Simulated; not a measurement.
# MnSe: parallel and opposed starts

Aim: find out whether MnSe carries moments, and which collinear order costs least.

Program: an electronic-structure code. Level of theory: PBEsol with U = 4 eV on Mn d; plane-wave spin-polarised DFT, collinear, default PAW files, self-consistent single point. Results are calculated unless marked as measured.

## 1. The starting structure

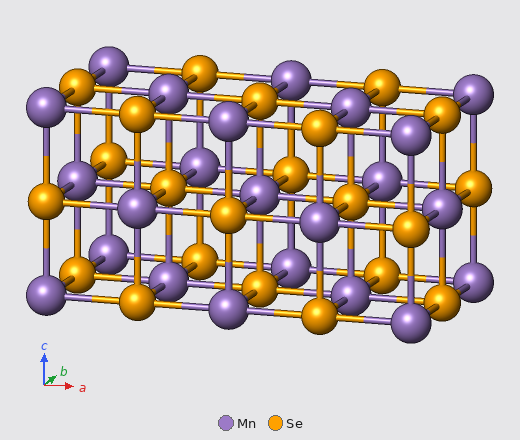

Start, viewed slightly off an axis; manganese light purple, selenium orange. 2×1×1 cells are drawn. This picture shows the conventional cell, with its axes. Some periodic images of atoms are drawn too.

## 2. Run 1 (ferro +)

The first start has every moment pointing the same way.

input.yaml

```yaml
crystal:
  lattice:
    - [0.0, 2.7342916492, 2.7342916492]
    - [2.7342916492, 0.0, 2.7342916492]
    - [2.7342916492, 2.7342916492, 0.0]
  atoms:
    - { symbol: Mn, position: [0.0, 0.0, 0.0], spin: 4.5 }
    - { symbol: Se, position: [0.5, 0.5, 0.5] }
magnetization:
  spin_polarized: true
kpoints:
  mp_grid: { grid: [8, 8, 8] }
hamiltonian:
  xc: pbesol
  hubbard:
    sites: [{ species: Mn, l: d, u_eff: 4.0 }]
    projectors: ortho-atomic
scf:
  occupations: { method: fermi_dirac, width: 0.1 }
checkpoint:
  write: ground.run
  compress: false
  write_wavefunctions: false
  write_every: 100000
```

Launch:

```console
$ dft run input.yaml --threads 4 --pin off --max-ram 8192MiB --backend cpu --events-out ev --progress --plain --runs-dir out
```

Numbers of over 12 decimals in the logs are rounded to 6 here.

The log of the run:

```text
Engine: dft, aarch64-unknown-linux-gnu
Pseudopotentials: kind: paw
Pseudopotential: Mn, paw, valence charge 15, recommended cutoff 420 eV (normal), Mn.paw
Pseudopotential: Se, paw, valence charge 16, recommended cutoff 420 eV (normal), Se.paw
Functional definition: PBEsol
  exchange = pbesol_x
  correlation = pbesol_c
Crystal: 2 atoms, lattice volume = 40.885 Å³
Basis set: ecut = 420 eV, 821 PW (Γ)
Bands: 22, of which v1, the nominal top of the filled ones, is band 16 counted from 1 (15 counted from 0)
Symmetry: 48 space group operations
Space group: Fm-3m (ITA 225), of the structure as read, at distance tolerance 3.4e-5 Å
Magnetic group: BNS 225.116 (UNI 1618), of the structure as read, at distance tolerance 3.4e-5 Å
k-points: 29 of 512
Non-local potential: Mn, projectors of the file, l = 0: 3, l = 1: 2, l = 2: 3, l = 3: 1
Non-local potential: Se, projectors of the file, l = 0: 2, l = 1: 2, l = 2: 3, l = 3: 1
PAW form: soft (Blöchl's): semilocal exchange-correlation on the pseudo side does not see the compensation charge
PAW frozen core: Mn, regenerated for the run's functional, and the local potential with it (the file was generated under x = pbe(κ = 0.804, μ = 0.219515), c = pbe(β = 0.066725))
PAW frozen core: Se, regenerated for the run's functional, and the local potential with it (the file was generated under x = pbe(κ = 0.804, μ = 0.219515), c = pbe(β = 0.066725))
PAW one-centre angular grid: Mn, 590 points (default); XC on 64 Gauss nodes
PAW one-centre angular grid: Se, 590 points (default); XC on 64 Gauss nodes
Initial density: superposition of atomic densities (chi_scale 0.1, normalization cell, long waves kept (reshape's long-wave potential 0.00 eV rms))
Starting moments: Σ|m| = 4.5 μB on 1 of 2 sites
Initial wavefunctions: pseudopotential atomic-orbital guess
Functional: x = pbesol(κ = 0.804, μ = 0.123457), c = pbesol(β = 0.046)
SCF iter   1: F=—  HF=-9294.080260 eV  |F-HF|=—  |Δ(HF+E_count)|=         —  Δρ=1.04e-1 (↑7.43e-2 ↓1.04e-1)  dr2=1.41e1  dr2_m=1.20e-1  M=4.122 μB ∫|m|=4.125 μB  β_m=0.30  ethr=3.10e-3  ⟨swp⟩=5.0  Hψ=5073  notcnv=0
preconditioner: auto → Kerker (q_TF=auto, 2.605 Å⁻¹)  [metal: Δε(μ)=0.003 eV  Ē_g=10.244 eV  σ=0.100 eV  W_gap=0.01  n_scr=14 (ndim 8)  ℏωp=20.9 eV  f_vac=0.000  D(μ)=3.07/eV (n_scr^D=26)]
spin=Collinear: Kerker preconditioning applied to the charge; magnetization (m = ρ↑ − ρ↓) channel mixes plain (no charge-response kernel on spin).
SCF iter   2: F=—  HF=-9292.445788 eV  |F-HF|=—  |Δ(HF+E_count)|=    1.63e0  Δρ=3.51e-2 (↑3.51e-2 ↓2.08e-2)  dr2=5.47e-1  dr2_m=2.01e-1  M=4.950 μB ∫|m|=4.955 μB  β_m=1.00  ethr=3.10e-3  ⟨swp⟩=3.1  Hψ=3257  notcnv=0  defer=1
SCF iter   3: F=—  HF=-9292.459691 eV  |F-HF|=—  |Δ(HF+E_count)|=   1.39e-2  Δρ=1.38e-2 (↑1.38e-2 ↓9.84e-3)  dr2=1.72e-1  dr2_m=7.71e-3  M=4.996 μB ∫|m|=5.001 μB  β_m=1.00  ethr=1.76e-3  ⟨swp⟩=2.2  Hψ=1992  notcnv=0  defer=1
SCF iter   4: F=—  HF=-9292.513326 eV  |F-HF|=—  |Δ(HF+E_count)|=   5.36e-2  Δρ=5.29e-3 (↑3.38e-3 ↓5.29e-3)  dr2=2.49e-2  dr2_m=1.47e-3  M=5.000 μB ∫|m|=5.003 μB  β_m=0.30  ethr=5.55e-4  ⟨swp⟩=2.9  Hψ=2802  notcnv=0  defer=1
Mixer restart at iter 4: flushing history
spin-set hold released at iteration 4 (site moments contracting): the magnetisation degrees of freedom join the quasi-Newton model from the next iteration; the mixer history was flushed
SCF iter   5: F=—  HF=-9292.559030 eV  |F-HF|=—  |Δ(HF+E_count)|=   4.57e-2  Δρ=4.31e-3 (↑2.56e-3 ↓4.31e-3)  dr2=1.70e-2  dr2_m=9.32e-4  M=5.000 μB ∫|m|=5.003 μB  β_m=0.65  ethr=8.02e-5  ⟨swp⟩=1.4  Hψ=1559  notcnv=0  defer=1
SCF iter   6: F=—  HF=-9292.601135 eV  |F-HF|=—  |Δ(HF+E_count)|=   4.21e-2  Δρ=1.32e-3 (↑1.32e-3 ↓6.47e-4)  dr2=4.33e-4  dr2_m=1.81e-4  M=5.000 μB ∫|m|=5.003 μB  β_m=0.65  ethr=5.50e-5  ⟨swp⟩=2.0  Hψ=1663  notcnv=0  defer=1
SCF iter   7: F=—  HF=-9292.601232 eV  |F-HF|=—  |Δ(HF+E_count)|=   9.65e-5  Δρ=3.78e-4 (↑3.78e-4 ↓3.41e-4)  dr2=1.32e-4  dr2_m=1.39e-5  M=5.000 μB ∫|m|=5.003 μB  β_m=0.80  ethr=1.40e-6  ⟨swp⟩=2.0  Hψ=2472  notcnv=0  defer=1
SCF iter   8: F=—  HF=-9292.601301 eV  |F-HF|=—  |Δ(HF+E_count)|=   6.97e-5  Δρ=1.46e-4 (↑1.46e-4 ↓1.12e-4)  dr2=2.00e-5  dr2_m=9.63e-7  M=5.000 μB ∫|m|=5.003 μB  β_m=0.90  ethr=4.26e-7  ⟨swp⟩=2.0  Hψ=1579  notcnv=0  defer=1
SCF iter   9: F=—  HF=-9292.601309 eV  |F-HF|=—  |Δ(HF+E_count)|=   7.84e-6  Δρ=4.26e-5 (↑4.26e-5 ↓3.28e-5)  dr2=2.10e-6  dr2_m=4.71e-8  M=5.000 μB ∫|m|=5.003 μB  β_m=0.95  ethr=6.45e-8  ⟨swp⟩=2.0  Hψ=1613  notcnv=0  defer=1
SCF iter  10: F=—  HF=-9292.601310 eV  |F-HF|=—  |Δ(HF+E_count)|=   6.95e-7  Δρ=1.42e-5 (↑1.42e-5 ↓1.28e-5)  dr2=3.94e-7  dr2_m=6.20e-9  M=5.000 μB ∫|m|=5.003 μB  β_m=0.85  ethr=6.79e-9  ⟨swp⟩=2.0  Hψ=2035  notcnv=0  defer=1
SCF iter  11: F=-9292.601310 eV  HF=-9292.601310 eV  |F-HF|=5.22e-9  |Δ(HF+E_count)|=   1.01e-7  Δρ=4.94e-6 (↑4.94e-6 ↓2.97e-6)  dr2=2.26e-8  dr2_m=1.82e-9  M=5.000 μB ∫|m|=5.003 μB  ethr=3.23e-10  ⟨swp⟩=3.4  Hψ=3196  notcnv=0
SCF 1 converged in 11 iterations: F = -9292.601310 eV  dr2 = 2.26e-8
  greatest PAW one-centre occupation: 1.003 electrons in one spin orbital (limit 2), on the Mn atom at site 0 (counted from 0), in its partial waves of l = 1
SCF converged after 11 iterations
Magnetization: 5.0000 μB (18.0000 up, 13.0000 down)
Absolute magnetization: 5.0001 μB (∫|ρ↑−ρ↓|, with the PAW one-centre terms)
Spin contamination: 0.0162 ħ² per cell (⟨S²⟩ above its minimum at these occupations)
Per-site moments (μB) at R_I (Å): [(4.570890, 1.127895305295), (0.074427, 1.127895305295)]
Free energy (F): -9292.601310 eV
Harris-Foulkes:  -9292.601310 eV  (|F-HF|=5.22e-9)
Internal energy: -9292.598797 eV  (E = F + TS)
E sigma→0 (E₀):  -9292.600053 eV
Entropy (-TS):   -0.002513 eV (-1.257 meV/atom)
Fermi energy:    10.952289 eV
--- Per-component energies (eV) ---
  E_band       = -667.751701
  E_kinetic    = 416.256388
  E_local      = -4436.159397  (includes V_loc(G=0)·N_el)
  E_nonlocal   = -338.619677
  E_hartree    = 2014.152755
  E_xc         = -213.145383
  E_vxc        = -239.111270  (∫ρ·V_xc dr)
  E_hubbard    = 0.554751  (on-site DFT+U / exact-exchange correction)
  E_vhub       = -9.418774  (the Hubbard potential's part of the band-sum identity)
  E_paw        = -3144.673763  (= ΣΔE_a)
  E_vpaw       = -88.998809  (= ΣTr[D̂ρ^β])
  E_aug_tail   = -0.000608  (compensation charges beyond the density's cutoff)
  E_ewald      = -3592.141964
  E_core_change = 1.178101  (= ΣΔE_core)
  E_smearing   = -0.002513  (= −TS)
  E_closure    = -0.000000  (closes the sum)
  Σ components = -9292.601310   (vs F -9292.601310, Δ=0.00e0)
Occupation matrices written to <dir>
```

Run time: 2.4 s. Hardware: 4 threads of Arm Neoverse V1, shared host; peak memory 0.45 GiB; 5.3 s of CPU time.

Reading the cycles: dr2 is the Hartree energy of the density residual (eV), the measure of convergence; HF is the Harris–Foulkes estimate of the energy, which meets the free energy F at convergence.

Site moment by atom:

| atom | site moment (μB) |
| --- | --- |
| Mn1 | 4.57 |
| Se2 | 0.07 |

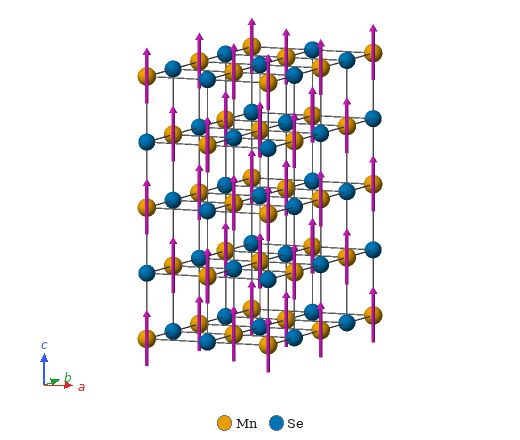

Site moment as arrows, the longest 4.57 μB. Up and down stand for the sign. Arrows give size and sign along the axis of quantisation, drawn up and down the page. 1×2×2 conventional cells are drawn. Some periodic images of atoms are drawn too.

The run ends ferromagnetic, with moments up to 4.57 μB.

## 3. Run 2 (antiferro q=(0,1/2,1/2) +−)

Wavevectors q are in fractions of the reciprocal vectors of the first cell as typed.

Opposed moments come next; the k mesh has the same density, so that energies compare.

To compare like with like, the orbital state of the lowest run so far is carried over.

This order needs a doubled cell of 4 atoms.

input.yaml

```yaml
crystal:
  lattice:
    - [0.0, 2.7342916492, 2.7342916492]
    - [5.4685832984, 0.0, 5.4685832984]
    - [5.4685832984, 2.7342916492, 2.7342916492]
  atoms:
    - { symbol: Mn, position: [0.0, 0.0, 0.0], spin: 4.5 }
    - { symbol: Mn, position: [0.0, 0.5, 0.0], spin: -4.5 }
    - { symbol: Se, position: [0.5, 0.0, 0.5] }
    - { symbol: Se, position: [0.5, 0.5, 0.5] }
magnetization:
  spin_polarized: true
kpoints:
  mp_grid: { grid: [8, 4, 8] }
hamiltonian:
  xc: pbesol
  hubbard:
    occupation_matrices:
      a0_more:
        matrix:
          - [0.993, 0.0, 0.0, 0.0, 0.0]
          - [0.0, 0.998, 0.0, 0.0, 0.0]
          - [0.0, 0.0, 0.998, 0.0, 0.0]
          - [0.0, 0.0, 0.0, 0.993, 0.0]
          - [0.0, 0.0, 0.0, 0.0, 0.998]
      a0_less:
        matrix:
          - [0.1068, 0.0, 0.0, 0.0, 0.0]
          - [0.0, 0.0232, 0.0, 0.0, 0.0]
          - [0.0, 0.0, 0.0232, 0.0, 0.0]
          - [0.0, 0.0, 0.0, 0.1068, 0.0]
          - [0.0, 0.0, 0.0, 0.0, 0.0232]
    sites:
      - { site: 0, l: d, u_eff: 4.0, starting_ns: [{ spin: up, occupation_matrix: a0_more }, { spin: down, occupation_matrix: a0_less }] }
      - { site: 1, l: d, u_eff: 4.0, starting_ns: [{ spin: up, occupation_matrix: a0_less }, { spin: down, occupation_matrix: a0_more }] }
    projectors: ortho-atomic
scf:
  occupations: { method: fermi_dirac, width: 0.1 }
  lower_state_search: "off"
checkpoint:
  write: ground.run
  compress: false
  write_wavefunctions: false
  write_every: 100000
```

The log of the run:

```text
[...]
Crystal: 4 atoms, lattice volume = 81.770 Å³
Basis set: ecut = 420 eV, 1611 PW (Γ)
Bands: 43, of which v1, the nominal top of the filled ones, is band 31 counted from 1 (30 counted from 0)
Symmetry: 16 space group operations
[...]
k-points: 39 of 256
[...]
Starting moments: Σ|m| = 9 μB on 2 of 4 sites
Starting magnetic order: antiferromagnet; a translation exchanges its spin sublattices: spin-degenerate at every k-point
[...]
SCF iter   1: F=—  HF=-18588.401677 eV  |F-HF|=—  |Δ(HF+E_count)|=         —  Δρ=9.20e-2 (↑9.20e-2 ↓9.20e-2)  dr2=2.90e1  dr2_m=2.91e-1  M=0.000 μB ∫|m|=8.044 μB  β_m=0.30  ethr=3.10e-3  ⟨swp⟩=4.9  Hψ=5549  notcnv=0  defer=19
[...]
SCF iter   2: F=—  HF=-18584.972350 eV  |F-HF|=—  |Δ(HF+E_count)|=    3.43e0  Δρ=2.89e-2 (↑2.89e-2 ↓2.89e-2)  dr2=9.78e-1  dr2_m=4.21e-1  M=0.000 μB ∫|m|=9.542 μB  β_m=1.00  ethr=3.10e-3  ⟨swp⟩=3.2  Hψ=3854  notcnv=0  defer=69
[...]
spin=Collinear: Resta preconditioning applied to the charge; magnetization (m = ρ↑ − ρ↓) channel mixes plain (no charge-response kernel on spin).
SCF iter   3: F=—  HF=-18584.966190 eV  |F-HF|=—  |Δ(HF+E_count)|=   6.16e-3  Δρ=1.15e-2 (↑1.15e-2 ↓1.15e-2)  dr2=3.30e-1  dr2_m=1.17e-2  M=0.000 μB ∫|m|=9.654 μB  β_m=1.00  ethr=1.58e-3  ⟨swp⟩=2.5  Hψ=2404  notcnv=0  defer=65
[...]
SCF iter  11: F=-18585.218045 eV  HF=-18585.218045 eV  |F-HF|=3.83e-9  |Δ(HF+E_count)|=   6.47e-8  Δρ=7.06e-7 (↑7.06e-7 ↓7.06e-7)  dr2=1.88e-9  dr2_m=5.72e-11  M=0.000 μB ∫|m|=9.767 μB  ethr=1.61e-10  ⟨swp⟩=3.0  Hψ=3766  notcnv=0
SCF 1 converged in 11 iterations: F = -18585.218045 eV  dr2 = 1.88e-9
[...]
SCF converged after 11 iterations
Magnetization: 0.0000 μB (31.0000 up, 31.0000 down)
Absolute magnetization: 9.7680 μB (∫|ρ↑−ρ↓|, with the PAW one-centre terms)
[...]
Per-site moments (μB) at R_I (Å): [(4.545601, 1.127895305295), (-4.545601, 1.127895305295), (-0.022805, 1.127895305295), (0.022805, 1.127895305295)]
Free energy (F): -18585.218045 eV
[...]
Internal energy: -18585.214386 eV  (E = F + TS)
E sigma→0 (E₀):  -18585.216216 eV
Entropy (-TS):   -0.003659 eV (-0.915 meV/atom)
Fermi energy:    10.895257 eV
[...]
--- Specified on-site occupations, and those of the state reported ---
  electrons in the specified blocks: 10.5264 specified, 10.5432 found
  site 1 (l=d) ↑: largest change of an orbital's occupation 0.0036; electrons 0.2832 specified, 0.2923 found; spectral distance 0.0048
  site 0 (l=d) ↓: largest change of an orbital's occupation 0.0036; electrons 0.2832 specified, 0.2923 found; spectral distance 0.0048
[...]
Occupation matrices written to <dir>
```

Run time: 3.5 s. Hardware: 4 threads; peak memory 0.69 GiB; 13 s of CPU time.

Site moment by atom:

| atom | site moment (μB) |
| --- | --- |
| Mn1 | 4.55 |
| Mn2 | -4.55 |
| Se3 | -0.02 |
| Se4 | 0.02 |

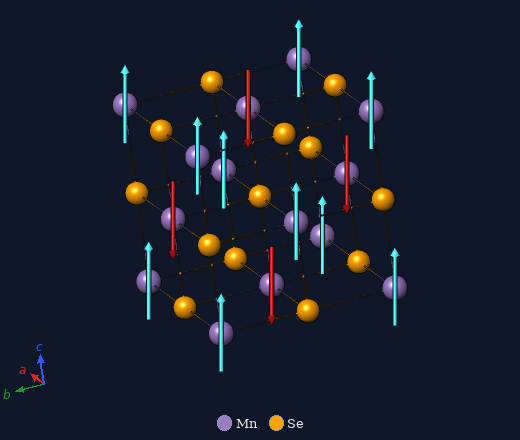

Site moment as arrows, the longest 4.55 μB. Up and down stand for the sign. Arrows give size and sign along the axis of quantisation, drawn up and down the page. The two directions have two colours. Some periodic images of atoms are drawn too.

The run ends antiferromagnetic, with moments up to 4.55 μB, 3.86 meV an atom below the first run in free energy.

## 4. Order 3, typed as antiferro q=(0,0,1/2) +−

The density is converged from the given moments; the state reached depends on that start.

To compare like with like, the orbital state of the lowest run so far is carried over.

This order needs a doubled cell of 4 atoms.

This run holds the same structure in another cell (b 7.734 → 3.867 Å, c 6.698 → 7.734 Å, α 30.0 → 60.0°, β 54.7 → 60.0°).

input.yaml

```yaml
crystal:
  lattice:
    - [0.0, 2.7342916492, 2.7342916492]
    - [2.7342916492, 0.0, 2.7342916492]
    - [5.4685832984, 5.4685832984, 0.0]
  atoms:
    - { symbol: Mn, position: [0.0, 0.0, 0.0], spin: 4.5 }
    - { symbol: Mn, position: [0.0, 0.0, 0.5], spin: -4.5 }
    - { symbol: Se, position: [0.5, 0.5, 0.25] }
    - { symbol: Se, position: [0.5, 0.5, 0.75] }
magnetization:
  spin_polarized: true
kpoints:
  mp_grid: { grid: [8, 8, 4] }
hamiltonian:
  xc: pbesol
  hubbard:
    occupation_matrices:
      a0_more:
        matrix:
          - [0.9927, 0.0, 0.0, 0.0001, 0.0]
          - [0.0, 0.9978, 0.0, 0.0, 0.0]
          - [0.0, 0.0, 0.998, 0.0, 0.0]
          - [0.0001, 0.0, 0.0, 0.9927, 0.0]
          - [0.0, 0.0, 0.0, 0.0, 0.9978]
      a0_less:
        matrix:
          - [0.1097, 0.0, 0.0, 0.0014, 0.0]
          - [0.0, 0.0254, 0.0, 0.0, 0.0]
          - [0.0, 0.0, 0.0239, 0.0, 0.0]
          - [0.0014, 0.0, 0.0, 0.1081, 0.0]
          - [0.0, 0.0, 0.0, 0.0, 0.0254]
    sites:
      - { site: 0, l: d, u_eff: 4.0, starting_ns: [{ spin: up, occupation_matrix: a0_more }, { spin: down, occupation_matrix: a0_less }] }
      - { site: 1, l: d, u_eff: 4.0, starting_ns: [{ spin: up, occupation_matrix: a0_less }, { spin: down, occupation_matrix: a0_more }] }
    projectors: ortho-atomic
scf:
  occupations: { method: fermi_dirac, width: 0.1 }
  lower_state_search: "off"
checkpoint:
  write: ground.run
  compress: false
  write_wavefunctions: false
  write_every: 100000
```

The log of the run:

```text
[...]
Free energy (F): -18585.268419 eV
[...]
Internal energy: -18585.268357 eV  (E = F + TS)
E sigma→0 (E₀):  -18585.268388 eV
Entropy (-TS):   -0.000062 eV (-0.016 meV/atom)
Fermi energy:    10.882010 eV
[...]
--- Specified on-site occupations, and those of the state reported ---
  electrons in the specified blocks: 10.5430 specified, 10.6046 found
[...]
Occupation matrices written to <dir>
[key lines of the parts left out:]
SCF converged after 11 iterations
Magnetization: 0.0000 μB (31.0000 up, 31.0000 down)
```

Wall time 10 s (4 threads); peak memory 1.1 GiB; 39 s of CPU time.

Site moment by atom:

| atom | site moment (μB) |
| --- | --- |
| Mn1 | 4.48 |
| Mn2 | -4.48 |
| Se3 | 0.00 |
| Se4 | 0.00 |

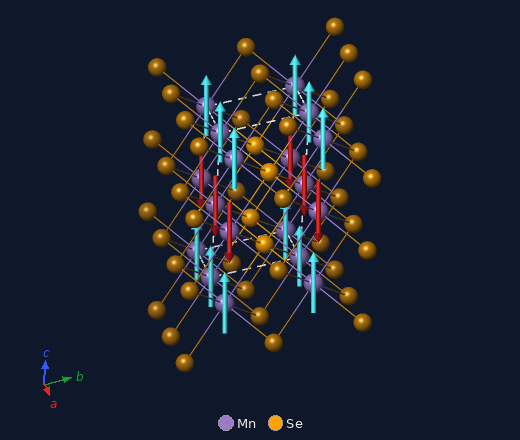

Site moment as arrows, the longest 4.48 μB. Up and down stand for the sign. Arrows give size and sign along the axis of quantisation, drawn up and down the page. The two directions have two colours. 2×1×1 cells are drawn. Some periodic images of atoms are drawn too.

The run ends antiferromagnetic, with moments up to 4.48 μB, 16.4 meV an atom below the first run in free energy.

(Part 1 of 2 ends here.)

[Logs and program files are shortened in this print: banners, set-up blocks, solver, clock and traceback lines can be left out without a mark of their own.]

[Logs are printed without paths, hosts, clocks, repeated set-up lines and the standing remarks that a program may print on its own settings, such as how far it seeks lower states.]

[Hosts, paths, dates, database ids (printed as entryN), source tags and the programs' standing remarks are cut or masked in the printed files.]

[Where a cell is said to come from a database of computed structures, the database is the Materials Project.]
